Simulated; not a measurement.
# V_O in SrO: formation energy and charge states

An O vacancy (V_O) in SrO (Fm3̄m), in a supercell of 54 atoms. The energies are r²SCAN results of an electronic-structure code. Zero on the horizontal axis is the valence edge.

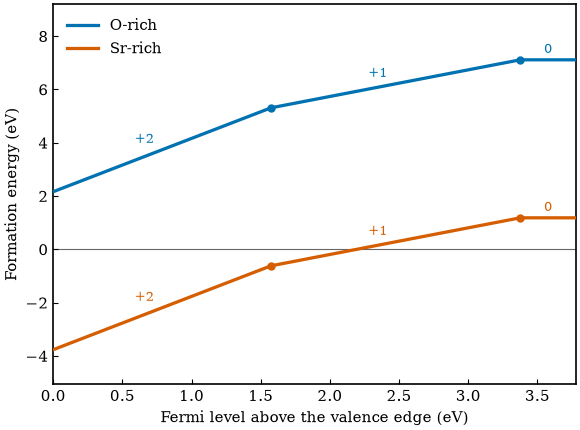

From the valence edge to the conduction edge the lowest charge state goes +2 → +1 → 0. The transition levels are ε(+2/+1) = 1.57 eV and ε(+1/0) = 3.38 eV, counted from the valence edge. Going from O-rich to Sr-rich conditions lowers all formation energies by 5.93 eV and leaves the transition levels where they are. Under Sr-rich conditions the energy falls below zero for some positions of the Fermi level, where the crystal would take up the defect by itself. Compounds other than the host aren't considered in these limits. Charge states from +2 to −1 were run. In charge state −1 carriers would sit in a band of the host, so it is left out. Charged states carry corrections for the periodic images and the potential's zero, of up to 0.36 eV. The gap is 3.78 eV in r²SCAN, as a rule still less than the measured one.

Unless a measurement is named, the values are calculated.

Measured cost of this study's runs, whether or not they are used above, all on 4 threads of Arm Neoverse V2, shared host:

| run | level | formula | atoms | charge | k-mesh | cutoff | runs | wall time |
| --- | --- | --- | --- | --- | --- | --- | --- | --- |
| relaxation of atoms | r2SCAN, spin-polarised | Sr27O26 | 53 | -1 | 1×1×1 | 500 eV | 1 | 11 min |
| relaxation of atoms | r2SCAN | Sr27O26 | 53 | 0 | 1×1×1 | 500 eV | 1 | 90 s |
| relaxation of atoms | r2SCAN, spin-polarised | Sr27O26 | 53 | +1 | 1×1×1 | 500 eV | 1 | 3.1 min |
| relaxation of atoms | r2SCAN | Sr27O26 | 53 | +2 | 1×1×1 | 500 eV | 1 | 88 s |
| relaxation of atoms | r2SCAN, spin-polarised | Sr27O26 | 53 | 0 | 1×1×1 | 500 eV | 1 | 5.5 min |
| SCF | r2SCAN | SrO | 54 | 0 | 1×1×1 | 500 eV | 1 | 16 s |
| SCF and bands | r2SCAN | SrO | 2 | 0 | 9×9×9 | 500 eV | 2 | 1.2 s each |
| SCF and fields at the nuclei, from a saved state | r2SCAN, spin-polarised | Sr27O26 | 53 | -1 | 2×2×2 | 500 eV | 1 | 4.4 min |
| SCF, from a saved state | r2SCAN | Sr27O26 | 53 | 0 | 2×2×2 | 500 eV | 4 | 90 s to 2 min each |
| SCF and fields at the nuclei, from a saved state | r2SCAN, spin-polarised | Sr27O26 | 53 | +1 | 2×2×2 | 500 eV | 1 | 4 min |
| SCF, from a saved state | r2SCAN | Sr27O26 | 53 | +2 | 2×2×2 | 500 eV | 1 | 1.7 min |
| SCF and fields at the nuclei, from a saved state | r2SCAN, spin-polarised | Sr27O26 | 53 | 0 | 2×2×2 | 500 eV | 1 | 4.7 min |
| SCF | r2SCAN | SrO | 54 | 0 | 2×2×2 | 500 eV | 1 | 29 s |
| place-levels (post-processing) | r2SCAN | Sr27O26 | 53 | 0 | – | – | 1 | 0.47 s |

Each time is that of one step. Some steps read the files of earlier runs, which need not all be listed here.
